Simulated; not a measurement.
C$_{3}$H$_{5}$F$_{3}$Ge: molecular dynamics (part 1 of 4)

- system: C$_{3}$H$_{5}$F$_{3}$Ge
- method: RKS BLYP-d3bjatm/def2-SVP

The geometry comes from this level: PBE0-D4/def2-TZVP. Figures and captions count atoms from 1; the log counts them from 0 in places.

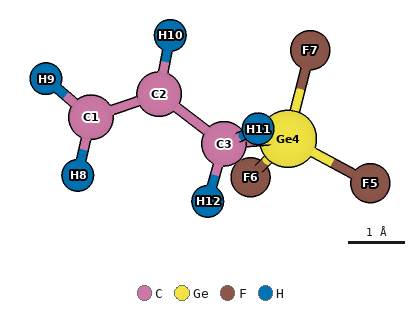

**Figure 1.** The structure as given in the input (ball-and-stick view, seen at a tilt; atoms are numbered from 1 in the order of the input). Sticks mark near contacts.

### The input
```yaml
crystal:
  periodic: [false, false, false]
  atoms:
    - {symbol: C, position_ang: [0.589070, -0.926979, 1.790053]}
    - {symbol: C, position_ang: [0.897328, -0.256987, 0.689206]}
    - {symbol: C, position_ang: [0.256172, -0.482574, -0.638591]}
    - {symbol: Ge, position_ang: [-0.913925, 0.978150, -1.114560]}
    - {symbol: F, position_ang: [-1.466327, 0.902033, -2.736938]}
    - {symbol: F, position_ang: [-2.330353, 1.059279, -0.154630]}
    - {symbol: F, position_ang: [-0.160099, 2.510414, -0.956215]}
    - {symbol: H, position_ang: [-0.164643, -1.707885, 1.790743]}
    - {symbol: H, position_ang: [1.080213, -0.714056, 2.731461]}
    - {symbol: H, position_ang: [1.651397, 0.524577, 0.730346]}
    - {symbol: H, position_ang: [0.991146, -0.552027, -1.445340]}
    - {symbol: H, position_ang: [-0.352879, -1.389047, -0.651534]}
basis:
  gaussian: {orbitals: def2-SVP}
hamiltonian: {xc: {name: BLYP}, dispersion: d3bjatm}
md: {timestep: 1 fs, n_steps: 50, ensemble: nve, temperature: 700, initial_velocities: maxwell_boltzmann, seed: 503}
```

Hardware: 4 threads of Arm Neoverse V2, 23 GiB of memory available, shared host.

Launched with:
```bash
dft run in.yaml --threads 4 --pin off --events-out ev --progress --plain --max-ram 11315MiB
```

### Output
```
Functional definition: BLYP
  name "BLYP"
  cite "Becke, Phys. Rev. A 38, 3098 (1988) doi:10.1103/PhysRevA.38.3098"
  cite "Lee, Yang & Parr, Phys. Rev. B 37, 785 (1988) doi:10.1103/PhysRevB.37.785"
  parameter beta = 0.0042
  parameter a = 0.04918
  parameter b = 0.132
  parameter c = 0.2533
  parameter d = 0.349
  exchange = b88_x(beta = beta)
  correlation = lyp_c(a = a, b = b, c = c, d = d)
1559 factors; their error is unknown
mean field evaluation 1: about -67832.0387 eV, gradient 8.6e1 eV
mean field evaluation 2: about -67803.1403 eV, gradient 1.5e2 eV
mean field evaluation 4: about -67847.0580 eV, gradient 1.0e1 eV
mean field evaluation 8: about -67847.2692 eV, gradient 3.0e-1 eV
mean field evaluation 16: about -67847.1713 eV, gradient 1.1e-3 eV
mean field -67847.17131614 eV, -2493.3375574037 hartree, gradient 2.7e-5 eV, S^2 0.000000; 0 other end points of the search recorded, 0 dependent functions left out
the calculation of the forces begins
reference -67847.17164650 eV, -2493.3375695442 hartree; 41, 41 occupied and 100, 100 virtual orbitals, 1559 factors
md step     0: t =     0.00 fs  T =   700.0 K  F+E_penalty+E_count = -67847.71548992 eV  E_kin = 0.904820 eV  conserved = -67846.81066993 eV  (30 SCF iters)
these checks for a lower state are left out or cut short: starts, cluster_reference, orbital_swaps, neighbouring_geometries, increment
1559 factors; their error is unknown
mean field -67846.99712693 eV, -2493.3311560684 hartree, gradient 7.5e-6 eV, S^2 0.000000; 0 other end points of the search recorded, 0 dependent functions left out
the calculation of the forces begins
reference -67846.99745608 eV, -2493.3311681643 hartree; 41, 41 occupied and 100, 100 virtual orbitals, 1559 factors
md step     1: t =     1.00 fs  T =   574.7 K  F+E_penalty+E_count = -67847.54170157 eV  E_kin = 0.742847 eV  conserved = -67846.79885418 eV  (33 SCF iters, 3 dispersion substeps)
[... from here on the SCF iterations and repeated set-up lines of each step are left out, up to the last step ...]
md step     2: t =     2.00 fs  T =   407.8 K  F+E_penalty+E_count = -67847.31029412 eV  E_kin = 0.527187 eV  conserved = -67846.78310730 eV  (33 SCF iters, 3 dispersion substeps)
md step     3: t =     3.00 fs  T =   351.3 K  F+E_penalty+E_count = -67847.24196239 eV  E_kin = 0.454131 eV  conserved = -67846.78783160 eV  (33 SCF iters, 3 dispersion substeps)
md step     4: t =     4.00 fs  T =   377.2 K  F+E_penalty+E_count = -67847.28451683 eV  E_kin = 0.487630 eV  conserved = -67846.79688699 eV  (32 SCF iters, 3 dispersion substeps)
md step     5: t =     5.00 fs  T =   391.4 K  F+E_penalty+E_count = -67847.30241948 eV  E_kin = 0.505900 eV  conserved = -67846.79651952 eV  (33 SCF iters, 3 dispersion substeps)
md step     6: t =     6.00 fs  T =   378.1 K  F+E_penalty+E_count = -67847.28222834 eV  E_kin = 0.488731 eV  conserved = -67846.79349700 eV  (33 SCF iters, 3 dispersion substeps)
md step     7: t =     7.00 fs  T =   366.7 K  F+E_penalty+E_count = -67847.26521686 eV  E_kin = 0.474014 eV  conserved = -67846.79120267 eV  (33 SCF iters, 3 dispersion substeps)
md step     8: t =     8.00 fs  T =   386.4 K  F+E_penalty+E_count = -67847.28897578 eV  E_kin = 0.499455 eV  conserved = -67846.78952116 eV  (33 SCF iters, 3 dispersion substeps)
md step     9: t =     9.00 fs  T =   448.7 K  F+E_penalty+E_count = -67847.37288952 eV  E_kin = 0.580034 eV  conserved = -67846.79285580 eV  (34 SCF iters, 3 dispersion substeps)
md step    10: t =    10.00 fs  T =   509.5 K  F+E_penalty+E_count = -67847.45975329 eV  E_kin = 0.658535 eV  conserved = -67846.80121811 eV  (33 SCF iters, 3 dispersion substeps)
md step    11: t =    11.00 fs  T =   486.0 K  F+E_penalty+E_count = -67847.43069981 eV  E_kin = 0.628212 eV  conserved = -67846.80248750 eV  (33 SCF iters, 3 dispersion substeps)
md step    12: t =    12.00 fs  T =   375.8 K  F+E_penalty+E_count = -67847.27645361 eV  E_kin = 0.485794 eV  conserved = -67846.79066010 eV  (33 SCF iters, 3 dispersion substeps)
md step    13: t =    13.00 fs  T =   297.3 K  F+E_penalty+E_count = -67847.16675798 eV  E_kin = 0.384318 eV  conserved = -67846.78243951 eV  (35 SCF iters, 3 dispersion substeps)
md step    14: t =    14.00 fs  T =   330.5 K  F+E_penalty+E_count = -67847.21705476 eV  E_kin = 0.427210 eV  conserved = -67846.78984503 eV  (35 SCF iters, 3 dispersion substeps)
md step    15: t =    15.00 fs  T =   410.3 K  F+E_penalty+E_count = -67847.32816634 eV  E_kin = 0.530396 eV  conserved = -67846.79777023 eV  (35 SCF iters, 3 dispersion substeps)
md step    16: t =    16.00 fs  T =   449.2 K  F+E_penalty+E_count = -67847.37785246 eV  E_kin = 0.580692 eV  conserved = -67846.79715998 eV  (35 SCF iters, 3 dispersion substeps)
md step    17: t =    17.00 fs  T =   440.7 K  F+E_penalty+E_count = -67847.36266017 eV  E_kin = 0.569668 eV  conserved = -67846.79299248 eV  (35 SCF iters, 3 dispersion substeps)
md step    18: t =    18.00 fs  T =   428.4 K  F+E_penalty+E_count = -67847.34316630 eV  E_kin = 0.553716 eV  conserved = -67846.78945022 eV  (35 SCF iters, 3 dispersion substeps)
md step    19: t =    19.00 fs  T =   452.5 K  F+E_penalty+E_count = -67847.37422676 eV  E_kin = 0.584840 eV  conserved = -67846.78938661 eV  (34 SCF iters, 3 dispersion substeps)
md step    20: t =    20.00 fs  T =   509.6 K  F+E_penalty+E_count = -67847.45418743 eV  E_kin = 0.658705 eV  conserved = -67846.79548287 eV  (34 SCF iters, 3 dispersion substeps)
md step    21: t =    21.00 fs  T =   533.1 K  F+E_penalty+E_count = -67847.49244713 eV  E_kin = 0.689142 eV  conserved = -67846.80330472 eV  (33 SCF iters, 3 dispersion substeps)
md step    22: t =    22.00 fs  T =   449.4 K  F+E_penalty+E_count = -67847.38281312 eV  E_kin = 0.580958 eV  conserved = -67846.80185537 eV  (33 SCF iters, 3 dispersion substeps)
md step    23: t =    23.00 fs  T =   287.7 K  F+E_penalty+E_count = -67847.16052982 eV  E_kin = 0.371909 eV  conserved = -67846.78862077 eV  (33 SCF iters, 3 dispersion substeps)
md step    24: t =    24.00 fs  T =   187.6 K  F+E_penalty+E_count = -67847.02274593 eV  E_kin = 0.242513 eV  conserved = -67846.78023307 eV  (33 SCF iters, 3 dispersion substeps)
md step    25: t =    25.00 fs  T =   233.0 K  F+E_penalty+E_count = -67847.08956581 eV  E_kin = 0.301220 eV  conserved = -67846.78834592 eV  (32 SCF iters, 3 dispersion substeps)
md step    26: t =    26.00 fs  T =   348.6 K  F+E_penalty+E_count = -67847.24887164 eV  E_kin = 0.450659 eV  conserved = -67846.79821238 eV  (33 SCF iters, 3 dispersion substeps)
md step    27: t =    27.00 fs  T =   424.9 K  F+E_penalty+E_count = -67847.34853857 eV  E_kin = 0.549263 eV  conserved = -67846.79927535 eV  (33 SCF iters, 3 dispersion substeps)
md step    28: t =    28.00 fs  T =   436.7 K  F+E_penalty+E_count = -67847.35963297 eV  E_kin = 0.564448 eV  conserved = -67846.79518505 eV  (33 SCF iters, 3 dispersion substeps)
md step    29: t =    29.00 fs  T =   423.6 K  F+E_penalty+E_count = -67847.33865314 eV  E_kin = 0.547545 eV  conserved = -67846.79110829 eV  (33 SCF iters, 3 dispersion substeps)
md step    30: t =    30.00 fs  T =   427.8 K  F+E_penalty+E_count = -67847.34416904 eV  E_kin = 0.553032 eV  conserved = -67846.79113667 eV  (34 SCF iters, 3 dispersion substeps)
md step    31: t =    31.00 fs  T =   446.2 K  F+E_penalty+E_count = -67847.37256057 eV  E_kin = 0.576723 eV  conserved = -67846.79583805 eV  (34 SCF iters, 3 dispersion substeps)
md step    32: t =    32.00 fs  T =   428.3 K  F+E_penalty+E_count = -67847.35349487 eV  E_kin = 0.553611 eV  conserved = -67846.79988381 eV  (34 SCF iters, 3 dispersion substeps)
md step    33: t =    33.00 fs  T =   336.2 K  F+E_penalty+E_count = -67847.23144434 eV  E_kin = 0.434599 eV  conserved = -67846.79684556 eV  (34 SCF iters, 3 dispersion substeps)
md step    34: t =    34.00 fs  T =   210.5 K  F+E_penalty+E_count = -67847.05939464 eV  E_kin = 0.272130 eV  conserved = -67846.78726448 eV  (35 SCF iters, 3 dispersion substeps)
md step    35: t =    35.00 fs  T =   154.4 K  F+E_penalty+E_count = -67846.98178429 eV  E_kin = 0.199591 eV  conserved = -67846.78219377 eV  (35 SCF iters, 3 dispersion substeps)
md step    36: t =    36.00 fs  T =   217.2 K  F+E_penalty+E_count = -67847.07017707 eV  E_kin = 0.280697 eV  conserved = -67846.78948016 eV  (35 SCF iters, 3 dispersion substeps)
md step    37: t =    37.00 fs  T =   327.9 K  F+E_penalty+E_count = -67847.22137202 eV  E_kin = 0.423891 eV  conserved = -67846.79748128 eV  (34 SCF iters, 3 dispersion substeps)
md step    38: t =    38.00 fs  T =   399.3 K  F+E_penalty+E_count = -67847.31309828 eV  E_kin = 0.516163 eV  conserved = -67846.79693569 eV  (33 SCF iters, 3 dispersion substeps)
md step    39: t =    39.00 fs  T =   424.9 K  F+E_penalty+E_count = -67847.34196627 eV  E_kin = 0.549165 eV  conserved = -67846.79280111 eV  (34 SCF iters, 3 dispersion substeps)
md step    40: t =    40.00 fs  T =   445.1 K  F+E_penalty+E_count = -67847.36643558 eV  E_kin = 0.575334 eV  conserved = -67846.79110200 eV  (34 SCF iters, 3 dispersion substeps)
md step    41: t =    41.00 fs  T =   480.3 K  F+E_penalty+E_count = -67847.41443109 eV  E_kin = 0.620818 eV  conserved = -67846.79361316 eV  (34 SCF iters, 3 dispersion substeps)
md step    42: t =    42.00 fs  T =   505.7 K  F+E_penalty+E_count = -67847.45169807 eV  E_kin = 0.653605 eV  conserved = -67846.79809356 eV  (33 SCF iters, 3 dispersion substeps)
md step    43: t =    43.00 fs  T =   477.3 K  F+E_penalty+E_count = -67847.41638158 eV  E_kin = 0.616951 eV  conserved = -67846.79943064 eV  (33 SCF iters, 3 dispersion substeps)
md step    44: t =    44.00 fs  T =   388.4 K  F+E_penalty+E_count = -67847.29624128 eV  E_kin = 0.501995 eV  conserved = -67846.79424640 eV  (33 SCF iters, 3 dispersion substeps)
md step    45: t =    45.00 fs  T =   302.2 K  F+E_penalty+E_count = -67847.17649083 eV  E_kin = 0.390637 eV  conserved = -67846.78585364 eV  (32 SCF iters, 3 dispersion substeps)
md step    46: t =    46.00 fs  T =   308.6 K  F+E_penalty+E_count = -67847.18327093 eV  E_kin = 0.398911 eV  conserved = -67846.78435953 eV  (33 SCF iters, 3 dispersion substeps)
md step    47: t =    47.00 fs  T =   418.3 K  F+E_penalty+E_count = -67847.33489742 eV  E_kin = 0.540754 eV  conserved = -67846.79414381 eV  (32 SCF iters, 3 dispersion substeps)
md step    48: t =    48.00 fs  T =   532.6 K  F+E_penalty+E_count = -67847.49059576 eV  E_kin = 0.688411 eV  conserved = -67846.80218456 eV  (32 SCF iters, 3 dispersion substeps)
md step    49: t =    49.00 fs  T =   561.9 K  F+E_penalty+E_count = -67847.52677935 eV  E_kin = 0.726352 eV  conserved = -67846.80042762 eV  (32 SCF iters, 3 dispersion substeps)
these checks for a lower state are left out or cut short: starts, cluster_reference, orbital_swaps, neighbouring_geometries, increment
1559 factors; their error is unknown
mean field evaluation 416: about -67846.9243 eV, gradient 9.2e-6 eV
mean field -67846.92433664 eV, -2493.3284810745 hartree, gradient 9.2e-6 eV, S^2 0.000000; 0 other end points of the search recorded, 0 dependent functions left out
the calculation of the forces begins
reference -67846.92466830 eV, -2493.3284932626 hartree; 41, 41 occupied and 100, 100 virtual orbitals, 1559 factors
1559 factors; their error is unknown
mean field -67846.92433664 eV, -2493.3284810745 hartree, gradient 1.7e-5 eV, S^2 0.000000; 1 other end points of the search recorded, 0 dependent functions left out
the calculation of the forces begins
reference -67846.92466830 eV, -2493.3284932626 hartree; 41, 41 occupied and 100, 100 virtual orbitals, 1559 factors
md step    50: t =    50.00 fs  T =   512.0 K  F+E_penalty+E_count = -67847.45676737 eV  E_kin = 0.661790 eV  conserved = -67846.79497738 eV  (32 SCF iters, 3 dispersion substeps)
```

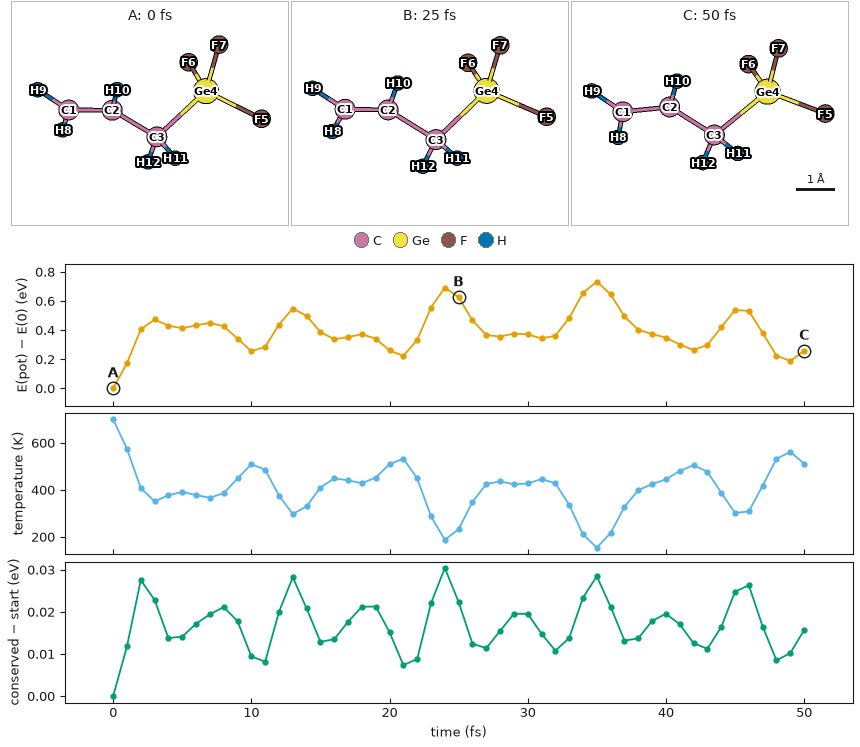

**Figure 2.** Frames of the molecular dynamics (ball-and-stick, seen at a tilt) above the curves, on which the letters mark them. The trajectory kept here has 51 frames over 50 fs. The temperature starts at 700 K, ranges from 154 to 700 K and averages 391 K over the second half. The potential energy ends 0.259 eV above its first value. The conserved quantity stays within 0.03 eV. After an unweighted best fit of the last frame on the first, the root-mean-square displacement is 0.14 Å, and F7 has moved furthest (0.24 Å).

```
Total energy: -67847.45709903 eV, -2493.3480597312 hartree
Atom 0 at     0.740494    -0.998929     1.904510 Å, force    -2.160651    -1.382725    -1.805254 eV/Å
Atom 1 at     0.859541    -0.216704     0.811405 Å, force     1.597240     1.616274     0.068882 eV/Å
Atom 2 at     0.259088    -0.470107    -0.544129 Å, force     1.080889     0.623552    -1.112177 eV/Å
Atom 3 at    -0.937782     0.976707    -1.154587 Å, force     0.017086    -0.924317     1.410778 eV/Å
Atom 4 at    -1.532791     1.051151    -2.751286 Å, force    -0.321440    -0.173913    -1.238930 eV/Å
Atom 5 at    -2.370958     0.994949    -0.171589 Å, force    -0.305673     0.251652     0.204406 eV/Å
Atom 6 at    -0.051517     2.442123    -1.002265 Å, force     0.360437     0.857719     0.202829 eV/Å
Atom 7 at     0.015417    -1.898053     1.797125 Å, force     1.097585     1.010782     0.444818 eV/Å
Atom 8 at     1.160433    -0.788933     2.863684 Å, force     0.557431     0.243278     0.894749 eV/Å
Atom 9 at     1.543410     0.711679     0.863099 Å, force    -0.868004    -1.032901     0.012969 eV/Å
Atom 10 at     1.005561    -0.400396    -1.432385 Å, force    -0.470576    -0.418481     1.288877 eV/Å
Atom 11 at    -0.217978    -1.440936    -0.539250 Å, force    -0.584324    -0.670919    -0.371947 eV/Å
Dipole moment:     0.410008    -0.503786     0.156554 e Å
```

### Trajectory as extended XYZ (Å, eV, eV/Å), 51 frames, from step=0 to step=50
```
12
Properties=species:S:1:pos:R:3:forces:R:3 step=0 time_fs=0.0 energy=-67847.71549 temperature=700.0
C     0.5891   -0.9270    1.7901   -0.1297  -0.3102   0.6034
C     0.8973   -0.2570    0.6892    0.1150   0.2638  -0.5925
C     0.2562   -0.4826   -0.6386    0.1119  -0.0346   0.0692
Ge   -0.9139    0.9781   -1.1146    0.3354  -0.4467   0.0804
F    -1.4663    0.9020   -2.7369   -0.3210  -0.0581  -0.9842
F    -2.3304    1.0593   -0.1546   -0.8560   0.0296   0.6089
F    -0.1601    2.5104   -0.9562    0.4848   0.9012   0.1198
H    -0.1646   -1.7079    1.7907   -0.4002  -0.4183   0.0146
H     1.0802   -0.7141    2.7315    0.2572   0.0960   0.5288
H     1.6514    0.5246    0.7303    0.3813   0.4242   0.0018
H     0.9911   -0.5520   -1.4453    0.3309  -0.0172  -0.4217
H    -0.3529   -1.3890   -0.6515   -0.3098  -0.4296  -0.0285
12
Properties=species:S:1:pos:R:3:forces:R:3 step=1 time_fs=1.0 energy=-67847.54170 temperature=574.7
C     0.5932   -0.9269    1.7823    0.7067   0.1148   2.6344
C     0.9014   -0.2619    0.7058   -0.9034  -0.1715  -2.3099
C     0.2564   -0.4824   -0.6406   -1.0683  -0.7251   1.2220
Ge   -0.9146    0.9788   -1.1171    0.3064  -0.4882   0.4245
F    -1.4661    0.9063   -2.7324   -0.3952  -0.0689  -1.1969
F    -2.3351    1.0567   -0.1531   -0.7068   0.0294   0.5089
F    -0.1568    2.5090   -0.9589    0.4833   0.9176   0.1277
H    -0.1215   -1.7006    1.8066   -1.2847  -1.2973  -0.0744
H     1.0564   -0.6815    2.7565    0.0487  -0.0853  -0.1648
H     1.6241    0.4973    0.7036    1.4256   1.5444   0.2051
H     0.9892   -0.5388   -1.4038    1.1438  -0.1094  -1.3936
H    -0.3711   -1.4122   -0.6727    0.2439   0.3395   0.0170
12
Properties=species:S:1:pos:R:3:forces:R:3 step=2 time_fs=2.0 energy=-67847.31029 temperature=407.8
C     0.5979   -0.9267    1.7767    0.9720   0.0973   4.4597
C     0.9048   -0.2670    0.7205   -1.3510  -0.0781  -3.8301
C     0.2557   -0.4828   -0.6416   -1.7332  -1.2406   1.8110
Ge   -0.9152    0.9794   -1.1195    0.2743  -0.5072   0.7553
F    -1.4661    0.9105   -2.7284   -0.4640  -0.0792  -1.3924
F    -2.3402    1.0542   -0.1514   -0.5507   0.0291   0.4035
F    -0.1532    2.5080   -0.9615    0.4726   0.9132   0.1330
H    -0.0907   -1.7058    1.8218   -1.6818  -1.7114  -0.1284
H     1.0331   -0.6498    2.7799   -0.0675  -0.2735  -0.7257
H     1.6104    0.4847    0.6788    1.9249   2.1232   0.3217
H     0.9981   -0.5266   -1.3757    1.5473  -0.1552  -1.8804
H    -0.3871   -1.4321   -0.6938    0.6570   0.8825   0.0728
12
Properties=species:S:1:pos:R:3:forces:R:3 step=3 time_fs=3.0 energy=-67847.24196 temperature=351.3
C     0.6034   -0.9264    1.7747    0.4582  -0.6367   5.8238
C     0.9071   -0.2721    0.7321   -0.8983   0.8653  -5.0870
C     0.2536   -0.4841   -0.6412   -1.4428  -1.5073   1.5471
Ge   -0.9158    0.9799   -1.1218    0.2419  -0.4995   1.0630
F    -1.4664    0.9147   -2.7251   -0.5248  -0.0892  -1.5643
F    -2.3456    1.0517   -0.1494   -0.3936   0.0296   0.2959
F    -0.1494    2.5075   -0.9641    0.4523   0.8872   0.1354
H    -0.0760   -1.7273    1.8357   -1.3600  -1.3294  -0.2006
H     1.0091   -0.6207    2.7964   -0.0665  -0.4204  -1.0183
H     1.6151    0.4925    0.6571    1.4949   1.7197   0.4501
H     1.0219   -0.5159   -1.3655    1.1641  -0.1486  -1.5774
H    -0.3967   -1.4436   -0.7141    0.8747   1.1293   0.1323
12
Properties=species:S:1:pos:R:3:forces:R:3 step=4 time_fs=4.0 energy=-67847.28452 temperature=377.2
C     0.6092   -0.9267    1.7774   -0.4388  -1.6751   6.4479
C     0.9087   -0.2765    0.7397   -0.0134   2.1079  -5.8870
C     0.2504   -0.4867   -0.6396   -0.4231  -1.4780   0.7609
Ge   -0.9164    0.9804   -1.1240    0.2120  -0.4668   1.3386
F    -1.4669    0.9189   -2.7227   -0.5758  -0.0985  -1.7072
F    -2.3512    1.0492   -0.1473   -0.2392   0.0308   0.1890
F    -0.1454    2.5075   -0.9665    0.4224   0.8408   0.1354
H    -0.0743   -1.7616    1.8477   -0.6224  -0.4310  -0.2965
H     0.9844   -0.5956    2.8032    0.0302  -0.4996  -1.0108
H     1.6341    0.5168    0.6398    0.5211   0.7122   0.6291
H     1.0568   -0.5066   -1.3705    0.2320  -0.1269  -0.7870
H    -0.3980   -1.4442   -0.7332    0.8948   1.0843   0.1875
12
Properties=species:S:1:pos:R:3:forces:R:3 step=5 time_fs=5.0 energy=-67847.30242 temperature=391.4
C     0.6147   -0.9283    1.7852   -1.2005  -2.3924   6.0500
C     0.9103   -0.2792    0.7425    0.6497   2.8730  -5.9347
C     0.2468   -0.4905   -0.6373    0.7903  -1.1252  -0.0217
Ge   -0.9169    0.9807   -1.1261    0.1851  -0.4161   1.5746
F    -1.4677    0.9230   -2.7211   -0.6154  -0.1066  -1.8159
F    -2.3569    1.0467   -0.1451   -0.0889   0.0325   0.0847
F    -0.1411    2.5078   -0.9689    0.3837   0.7762   0.1339
H    -0.0785   -1.8000    1.8569    0.0890   0.4690  -0.3651
H     0.9601   -0.5753    2.8002    0.1996  -0.4890  -0.6987
H     1.6582    0.5479    0.6284   -0.3982  -0.2599   0.7811
H     1.0940   -0.4985   -1.3830   -0.7161  -0.1182  -0.0129
H    -0.3907   -1.4345   -0.7505    0.7218   0.7566   0.2248
```

The run behind this (12 atoms in its input) needed 87 s (wall time) on 4 threads of Arm Neoverse V2. The machine was shared, so the time is rough. The program was a development build.
